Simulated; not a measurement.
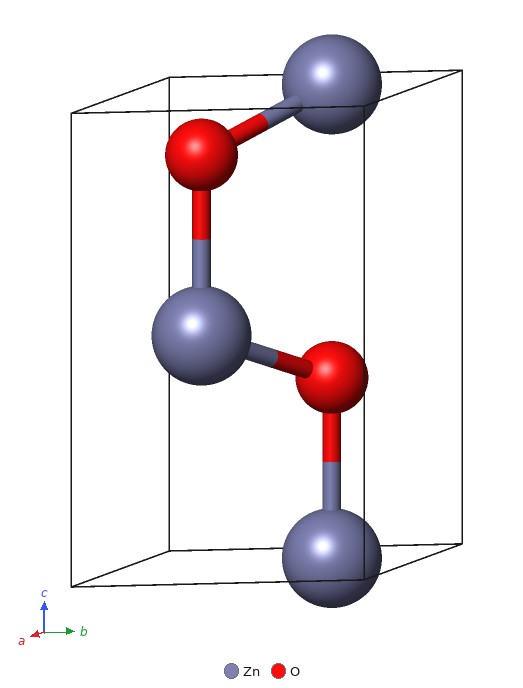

View slightly off an axis, drawn as a ball-and-stick model. The wireframe shows the conventional unit cell.

The cell is given by a = 3.21 Å, b = 3.21 Å, c = 5.13 Å, α = 90.00°, β = 90.00°, γ = 120.00°.

### Which compound is drawn?

ZnO. The cell holds 2 Zn, 2 O, counting shared atoms by their share.

### Which of the 230 space groups is it?

P6_3mc (No. 186), with Zn on 2b and O on 2b.

### Structure type?

Wurtzite.

The cell started as a structure as deposited in the Crystallography Open Database. The cell was then strained or its atoms displaced on purpose. The atoms were relaxed in a fixed cell with DFT, PBE, plane-wave PAW, scalar-relativistic, frozen cores.

At this level of theory the cell isn't at rest (compressed, at 12 GPa), so its distances can differ from those at equilibrium, the more so the softer the solid.

Run time: the run behind this (4 atoms in its input) took 26 s of wall time on one thread of Intel Xeon at 2.5 GHz (Skylake/Cascade Lake), with a peak memory of 0.41 GiB. The host was shared, and the program was a development build.
